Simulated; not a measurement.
**Molecular dynamics, with input and output: MoH4O4F2**

- system: MoH4O4F2, SMILES [OH][Mo]([OH])([OH])([OH])([F])[F]
- method: RKS BLYP/def2-SVP

The geometry comes from this level: PBE0-D4/def2-TZVP. Figures and captions count atoms from 1; the log counts them from 0 in places.

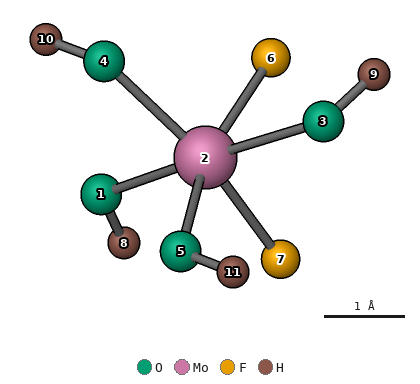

**Figure 1.** The structure as given in the input (ball-and-stick view, seen at a tilt; atoms are numbered from 1 in the order of the input). Sticks mark near contacts. Bond lengths as drawn: F–Mo 1.88 Å, H–O 0.96 Å and Mo–O 1.84 to 1.90 Å.

### Input file
```yaml
crystal:
  periodic: [false, false, false]
  atoms:
    - {symbol: O, position_ang: [-1.048878, -1.377769, 0.790764]}
    - {symbol: Mo, position_ang: [0.018863, -0.005761, 0.024694]}
    - {symbol: O, position_ang: [1.248901, 1.330790, -0.534925]}
    - {symbol: O, position_ang: [-0.305511, -0.954795, -1.518368]}
    - {symbol: O, position_ang: [-1.200258, 1.329316, -0.318813]}
    - {symbol: F, position_ang: [1.631843, -0.919294, 0.309568]}
    - {symbol: F, position_ang: [0.129166, 0.476706, 1.833950]}
    - {symbol: H, position_ang: [-1.084591, -1.387244, 1.753301]}
    - {symbol: H, position_ang: [2.179273, 1.118787, -0.403542]}
    - {symbol: H, position_ang: [-0.599164, -1.871167, -1.538234]}
    - {symbol: H, position_ang: [-0.969653, 2.260441, -0.398386]}
basis:
  gaussian: {orbitals: def2-SVP}
hamiltonian: {xc: {name: BLYP}}
md: {timestep: 1 fs, n_steps: 20, ensemble: nvt_langevin, temperature: 700, initial_velocities: maxwell_boltzmann, friction: 0.01, seed: 900}
```

Hardware: 4 threads of Arm Neoverse V2, 23 GiB of memory available, shared host.

Command:
```bash
dft run in.yaml --threads 4 --pin off --events-out ev --progress --plain --max-ram 11315MiB
```

### Log
```
Functional definition: BLYP
  name "BLYP"
  cite "Becke, Phys. Rev. A 38, 3098 (1988) doi:10.1103/PhysRevA.38.3098"
  cite "Lee, Yang & Parr, Phys. Rev. B 37, 785 (1988) doi:10.1103/PhysRevB.37.785"
  parameter beta = 0.0042
  parameter a = 0.04918
  parameter b = 0.132
  parameter c = 0.2533
  parameter d = 0.349
  exchange = b88_x(beta = beta)
  correlation = lyp_c(a = a, b = b, c = c, d = d)
1403 factors; their error is unknown
mean field evaluation 1: about -15505.5260 eV, gradient 1.3e2 eV
mean field evaluation 2: about -15160.8775 eV, gradient 3.6e2 eV
mean field evaluation 4: about -15532.3656 eV, gradient 4.3e1 eV
mean field evaluation 8: about -15535.6315 eV, gradient 1.7e0 eV
mean field evaluation 16: about -15535.5882 eV, gradient 7.3e-2 eV
mean field -15535.58819472 eV, -570.9223357561 hartree, gradient 2.7e-5 eV, S^2 0.000000; 0 other end points of the search recorded, 0 dependent functions left out
the calculation of the forces begins
reference -15535.58863353 eV, -570.9223518821 hartree; 34, 34 occupied and 101, 101 virtual orbitals, 1403 factors
md step     0: t =     0.00 fs  T =   636.4 K  F+E_penalty+E_count = -15535.58819472 eV  E_kin = 0.904820 eV  (36 SCF iters)
these checks for a lower state are left out or cut short: starts, cluster_reference, orbital_swaps, neighbouring_geometries, increment
1403 factors; their error is unknown
mean field -15535.55177741 eV, -570.9209974445 hartree, gradient 2.4e-5 eV, S^2 0.000000; 0 other end points of the search recorded, 0 dependent functions left out
[... from here on the field's lines of each further geometry are left out, up to the last ...]
md step     1: t =     1.00 fs  T =   603.5 K  F+E_penalty+E_count = -15535.55177741 eV  E_kin = 0.858135 eV  (36 SCF iters)
md step     2: t =     2.00 fs  T =   525.7 K  F+E_penalty+E_count = -15535.43856461 eV  E_kin = 0.747454 eV  (35 SCF iters)
md step     3: t =     3.00 fs  T =   457.6 K  F+E_penalty+E_count = -15535.37352369 eV  E_kin = 0.650579 eV  (35 SCF iters)
md step     4: t =     4.00 fs  T =   454.9 K  F+E_penalty+E_count = -15535.37968921 eV  E_kin = 0.646796 eV  (35 SCF iters)
md step     5: t =     5.00 fs  T =   487.5 K  F+E_penalty+E_count = -15535.41266209 eV  E_kin = 0.693154 eV  (34 SCF iters)
md step     6: t =     6.00 fs  T =   469.1 K  F+E_penalty+E_count = -15535.35818165 eV  E_kin = 0.667047 eV  (36 SCF iters)
md step     7: t =     7.00 fs  T =   384.8 K  F+E_penalty+E_count = -15535.19642396 eV  E_kin = 0.547083 eV  (35 SCF iters)
md step     8: t =     8.00 fs  T =   380.6 K  F+E_penalty+E_count = -15535.18162645 eV  E_kin = 0.541099 eV  (36 SCF iters)
md step     9: t =     9.00 fs  T =   456.3 K  F+E_penalty+E_count = -15535.29120821 eV  E_kin = 0.648831 eV  (35 SCF iters)
md step    10: t =    10.00 fs  T =   458.2 K  F+E_penalty+E_count = -15535.24464997 eV  E_kin = 0.651459 eV  (35 SCF iters)
md step    11: t =    11.00 fs  T =   381.9 K  F+E_penalty+E_count = -15535.10557650 eV  E_kin = 0.542974 eV  (34 SCF iters)
md step    12: t =    12.00 fs  T =   319.6 K  F+E_penalty+E_count = -15535.05280575 eV  E_kin = 0.454392 eV  (36 SCF iters)
md step    13: t =    13.00 fs  T =   381.9 K  F+E_penalty+E_count = -15535.12107421 eV  E_kin = 0.542952 eV  (34 SCF iters)
md step    14: t =    14.00 fs  T =   445.9 K  F+E_penalty+E_count = -15535.21389020 eV  E_kin = 0.633952 eV  (35 SCF iters)
md step    15: t =    15.00 fs  T =   409.0 K  F+E_penalty+E_count = -15535.18605269 eV  E_kin = 0.581477 eV  (35 SCF iters)
md step    16: t =    16.00 fs  T =   326.3 K  F+E_penalty+E_count = -15535.07930544 eV  E_kin = 0.463925 eV  (35 SCF iters)
md step    17: t =    17.00 fs  T =   400.1 K  F+E_penalty+E_count = -15535.10983827 eV  E_kin = 0.568903 eV  (35 SCF iters)
md step    18: t =    18.00 fs  T =   454.8 K  F+E_penalty+E_count = -15535.21454504 eV  E_kin = 0.646634 eV  (37 SCF iters)
md step    19: t =    19.00 fs  T =   467.6 K  F+E_penalty+E_count = -15535.18913354 eV  E_kin = 0.664855 eV  (37 SCF iters)
the calculation of the forces begins
reference -15535.07991736 eV, -570.9036569076 hartree; 34, 34 occupied and 101, 101 virtual orbitals, 1403 factors
1403 factors; their error is unknown
mean field -15535.07947341 eV, -570.9036405929 hartree, gradient 1.2e-5 eV, S^2 0.000000; 1 other end points of the search recorded, 0 dependent functions left out
the calculation of the forces begins
reference -15535.07991736 eV, -570.9036569076 hartree; 34, 34 occupied and 101, 101 virtual orbitals, 1403 factors
md step    20: t =    20.00 fs  T =   403.9 K  F+E_penalty+E_count = -15535.07947341 eV  E_kin = 0.574322 eV  (37 SCF iters)
```

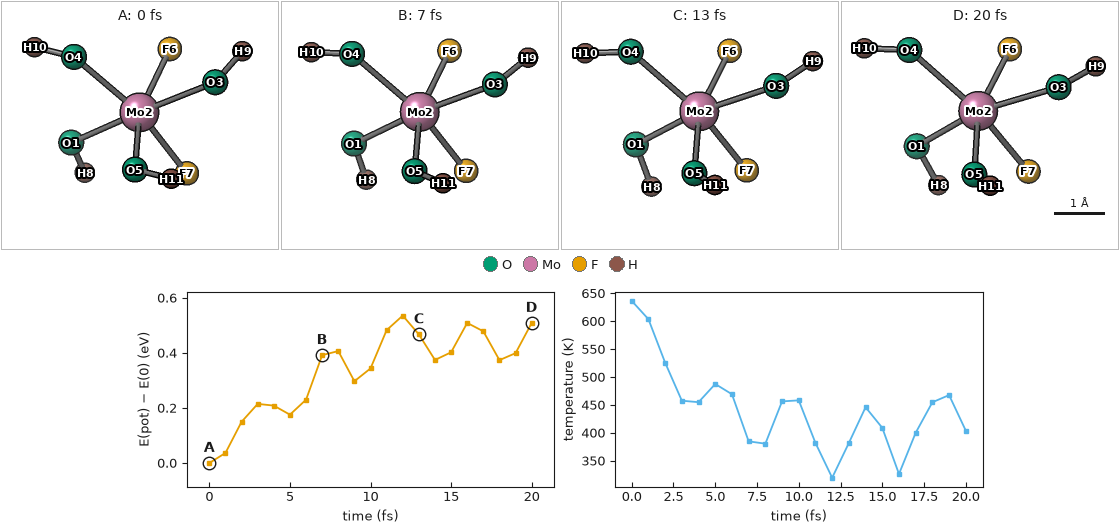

**Figure 2.** Frames of the molecular dynamics (ball-and-stick, seen at a tilt) above the curves, on which the letters mark them. The trajectory kept here has 21 frames over 20 fs. The temperature starts at 636 K, ranges from 320 to 636 K and averages 404 K over the second half. The potential energy ends 0.509 eV above its first value. After an unweighted best fit of the last frame on the first, the root-mean-square displacement is 0.25 Å, and H11 has moved furthest (0.45 Å).

```
Total energy: -15535.07991736 eV, -570.9036569076 hartree
Atom 0 at    -1.029924    -1.284592     0.932408 Å, force    -0.892494     0.331096     1.668319 eV/Å
Atom 1 at     0.012924    -0.003395    -0.011874 Å, force    -0.562070     0.463075    -0.053627 eV/Å
Atom 2 at     1.272447     1.350775    -0.371306 Å, force     1.977072     0.489577     0.197194 eV/Å
Atom 3 at    -0.276887    -1.057475    -1.639316 Å, force    -0.727492    -0.614709     1.353323 eV/Å
Atom 4 at    -1.279295     1.431666    -0.339306 Å, force     0.741046    -3.317371     0.753023 eV/Å
Atom 5 at     1.628245    -0.954967     0.395501 Å, force    -0.414474    -0.115301    -0.492070 eV/Å
Atom 6 at     0.169593     0.482285     1.863998 Å, force    -0.017405     0.603555    -0.111804 eV/Å
Atom 7 at    -1.123676    -0.996769     1.932986 Å, force     0.378763    -0.766389    -2.143255 eV/Å
Atom 8 at     2.217194     1.305462     0.015809 Å, force    -1.551736    -0.083227    -0.596237 eV/Å
Atom 9 at    -0.773467    -1.954677    -1.611990 Å, force     0.948775     1.600188    -0.002103 eV/Å
Atom 10 at    -1.421088     2.281143    -0.730770 Å, force     0.120016     1.409506    -0.572763 eV/Å
Dipole moment:    -0.243138     0.163046    -0.219147 e Å
```

### Trajectory as extended XYZ (Å, eV, eV/Å), 9 of the 21 frames kept, from step=0 to step=20
```
11
Properties=species:S:1:pos:R:3:forces:R:3 step=0 time_fs=0.0 energy=-15535.58820 temperature=636.4
O    -1.0489   -1.3778    0.7908   -0.5845  -0.7787  -0.3648
Mo    0.0189   -0.0058    0.0247    0.1572  -0.0358   0.1889
O     1.2489    1.3308   -0.5349   -0.0735   0.9380  -0.4323
O    -0.3055   -0.9548   -1.5184    0.0342   0.0955  -1.0722
O    -1.2003    1.3293   -0.3188   -1.0563   0.1605  -0.1589
F     1.6318   -0.9193    0.3096    0.7901  -0.5314   0.1607
F     0.1292    0.4767    1.8339    0.0892   0.3112   0.9081
H    -1.0846   -1.3872    1.7533   -0.0529  -0.0319   0.8452
H     2.1793    1.1188   -0.4035    0.8261  -0.1599   0.1003
H    -0.5992   -1.8712   -1.5382   -0.2448  -0.7861  -0.1005
H    -0.9697    2.2604   -0.3984    0.1153   0.8185  -0.0745
11
Properties=species:S:1:pos:R:3:forces:R:3 step=2 time_fs=2.0 energy=-15535.43857 temperature=525.7
O    -1.0415   -1.3660    0.7990   -1.1340  -0.8461   2.4631
Mo    0.0204   -0.0058    0.0233   -0.3111  -0.0815  -0.4642
O     1.2414    1.3219   -0.5123    1.7165   1.0492  -0.4113
O    -0.3019   -0.9605   -1.5347   -0.7791  -2.1146  -0.7682
O    -1.2031    1.3370   -0.3198   -1.1609  -0.9133   0.0125
F     1.6177   -0.9163    0.3165    1.0857  -0.7715   0.1744
F     0.1359    0.4654    1.8195    0.0894   0.5433   1.4016
H    -1.1510   -1.3134    1.8252    0.2899  -0.1498  -2.0439
H     2.2126    1.1569   -0.3658   -0.7031   0.0685  -0.0976
H    -0.6592   -1.9168   -1.5283    0.6216   1.5937  -0.0726
H    -1.0454    2.2618   -0.4426    0.2853   1.6222  -0.1937
11
Properties=species:S:1:pos:R:3:forces:R:3 step=5 time_fs=5.0 energy=-15535.41266 temperature=487.5
O    -1.0333   -1.3496    0.8212   -1.2700  -0.8365   1.1954
Mo    0.0229   -0.0018    0.0202   -1.2911  -0.3751  -1.2798
O     1.2315    1.3087   -0.4851    1.8680   1.6816  -0.7122
O    -0.3011   -0.9813   -1.5595   -0.3563  -0.6961  -0.1082
O    -1.2173    1.3503   -0.3205   -0.6490   1.6079  -0.4014
F     1.6007   -0.9137    0.3253    1.3695  -1.0162   0.1574
F     0.1447    0.4543    1.8049    0.0997   0.8148   1.8339
H    -1.2088   -1.2353    1.8002    0.2907  -0.2292  -0.8840
H     2.2026    1.2197   -0.3270   -0.3919  -0.0695  -0.0386
H    -0.7192   -1.8818   -1.5288    0.3162   0.5697  -0.0882
H    -1.1334    2.3383   -0.5124    0.0142  -1.4513   0.3256
11
Properties=species:S:1:pos:R:3:forces:R:3 step=8 time_fs=8.0 energy=-15535.18163 temperature=380.6
O    -1.0283   -1.3338    0.8481   -0.3798  -1.4229  -3.2687
Mo    0.0244    0.0009    0.0157   -1.8740  -0.3188  -1.6660
O     1.2318    1.3047   -0.4631   -0.0450   1.8924  -1.1665
O    -0.3015   -1.0007   -1.5843    1.1216   2.2853   0.3811
O    -1.2350    1.3713   -0.3228   -0.4161  -0.2342  -0.0760
F     1.5909   -0.9153    0.3403    1.3400  -1.0746   0.0583
F     0.1507    0.4493    1.8023    0.0705   0.9534   1.8005
H    -1.2285   -1.1577    1.7273   -0.6302   0.4156   3.4571
H     2.1629    1.2758   -0.2944    1.6720  -0.1671   0.3390
H    -0.7520   -1.8207   -1.5377   -1.0621  -2.0682   0.0112
H    -1.2309    2.3178   -0.5780    0.2030  -0.2608   0.1300
11
Properties=species:S:1:pos:R:3:forces:R:3 step=10 time_fs=10.0 energy=-15535.24465 temperature=458.2
O    -1.0241   -1.3249    0.8586   -1.5176  -0.5522   1.2138
Mo    0.0245    0.0000    0.0123   -1.9981  -0.0578  -1.6738
O     1.2331    1.3086   -0.4473    1.5185   1.8099  -0.8935
O    -0.2952   -1.0067   -1.5996   -0.4884  -0.5060   0.7125
O    -1.2480    1.3886   -0.3259   -0.1019  -2.5176   0.5797
F     1.5903   -0.9171    0.3522    1.2320  -1.0593  -0.0187
F     0.1541    0.4483    1.8047    0.0734   1.0380   1.7142
H    -1.2545   -1.1032    1.8176    0.4663  -0.4946  -1.1566
H     2.1927    1.3012   -0.2587    0.0386  -0.1414   0.0724
H    -0.8070   -1.8685   -1.5478    0.5920   0.8766  -0.1045
H    -1.2849    2.2864   -0.6133    0.1851   1.6045  -0.4456
11
Properties=species:S:1:pos:R:3:forces:R:3 step=12 time_fs=12.0 energy=-15535.05281 temperature=319.6
O    -1.0203   -1.3158    0.8708   -1.8753  -0.2221   2.6010
Mo    0.0236   -0.0010    0.0086   -1.8962   0.1919  -1.5775
O     1.2382    1.3151   -0.4296    2.3504   1.6686  -0.6442
O    -0.2919   -1.0123   -1.6139   -1.1794  -1.5146   0.9238
O    -1.2601    1.4015   -0.3294    0.0294  -1.2704   0.1333
F     1.5931   -0.9229    0.3627    1.0020  -0.9532  -0.1182
F     0.1584    0.4511    1.8092    0.0682   1.0524   1.5305
H    -1.2553   -1.0733    1.8773    0.8274  -0.8204  -2.6531
H     2.2154    1.3175   -0.2115   -0.9538  -0.1659  -0.1287
H    -0.8431   -1.8963   -1.5643    1.3285   2.0189  -0.1268
H    -1.3349    2.3131   -0.6631    0.2986   0.0149   0.0597
11
Properties=species:S:1:pos:R:3:forces:R:3 step=15 time_fs=15.0 energy=-15535.18605 temperature=409.0
O    -1.0186   -1.3018    0.9012   -0.8086  -0.9582  -1.6248
Mo    0.0205   -0.0018    0.0012   -1.3851   0.4772  -1.1078
O     1.2536    1.3280   -0.4048   -0.5295   1.1817  -1.1289
O    -0.2892   -1.0324   -1.6311    0.5560   1.4528   1.1573
O    -1.2737    1.4137   -0.3313    0.1081  -0.2936  -0.3929
F     1.6019   -0.9347    0.3765    0.4594  -0.6438  -0.2993
F     0.1635    0.4591    1.8249    0.0284   0.9142   0.8718
H    -1.2025   -1.0679    1.8064   -0.0977   0.1100   1.4221
H     2.1696    1.3308   -0.1570    1.5234  -0.1551   0.5008
H    -0.8025   -1.8459   -1.5807   -0.3738  -0.7361  -0.0135
H    -1.4007    2.3386   -0.7120    0.5194  -1.3491   0.6152
11
Properties=species:S:1:pos:R:3:forces:R:3 step=18 time_fs=18.0 energy=-15535.21455 temperature=454.8
O    -1.0220   -1.2916    0.9225   -0.7265  -0.6451  -1.3251
Mo    0.0161   -0.0025   -0.0069   -0.8695   0.4798  -0.5310
O     1.2632    1.3406   -0.3825    1.1949   0.8271  -0.3898
O    -0.2825   -1.0511   -1.6414    0.7420   1.9631   1.3352
O    -1.2790    1.4258   -0.3358    0.6073  -2.7518   0.5269
F     1.6167   -0.9467    0.3883   -0.0973  -0.3194  -0.4334
F     0.1670    0.4712    1.8463   -0.0046   0.7357   0.2389
H    -1.1540   -1.0278    1.8386    0.0190   0.0179   0.9914
H     2.2001    1.3242   -0.0565   -0.5268  -0.1545  -0.1144
H    -0.7652   -1.8759   -1.5982   -0.5332  -1.0516   0.0254
H    -1.4238    2.2907   -0.7161    0.1946   0.8989  -0.3242
11
Properties=species:S:1:pos:R:3:forces:R:3 step=20 time_fs=20.0 energy=-15535.07947 temperature=403.9
O    -1.0299   -1.2846    0.9324   -0.8925   0.3311   1.6683
Mo    0.0129   -0.0034   -0.0119   -0.5621   0.4631  -0.0536
O     1.2724    1.3508   -0.3713    1.9771   0.4896   0.1972
O    -0.2769   -1.0575   -1.6393   -0.7275  -0.6147   1.3533
O    -1.2793    1.4317   -0.3393    0.7410  -3.3174   0.7530
F     1.6282   -0.9550    0.3955   -0.4145  -0.1153  -0.4921
F     0.1696    0.4823    1.8640   -0.0174   0.6036  -0.1118
H    -1.1237   -0.9968    1.9330    0.3788  -0.7664  -2.1433
H     2.2172    1.3055    0.0158   -1.5517  -0.0832  -0.5962
H    -0.7735   -1.9547   -1.6120    0.9488   1.6002  -0.0021
H    -1.4211    2.2811   -0.7308    0.1200   1.4095  -0.5728
```

### Results in brief

- outcome: finished
- mean temperature over the second half: 404 K
- trajectory: 20 steps, 20 fs
- ensemble: nvt_langevin
- temperature in the input: 700 K
- time step: 1 fs
- potential energy (last step): −15535.0799 eV
- SCF solution under orbital rotations (last step): stable
- largest force (length of the vector) (last step): 3.482 eV/Å
- dipole moment (last step): 1.76 D
- wall time: 43 s (CPU time 2.7 min)
- peak memory: 0.51 GiB

So short a trajectory is not equilibrated. The logged temperature at the start can lie below the typed one, since it is counted over all degrees of freedom. The temperature stays far from the 700 K of the thermostat over the second half: the run isn't equilibrated.
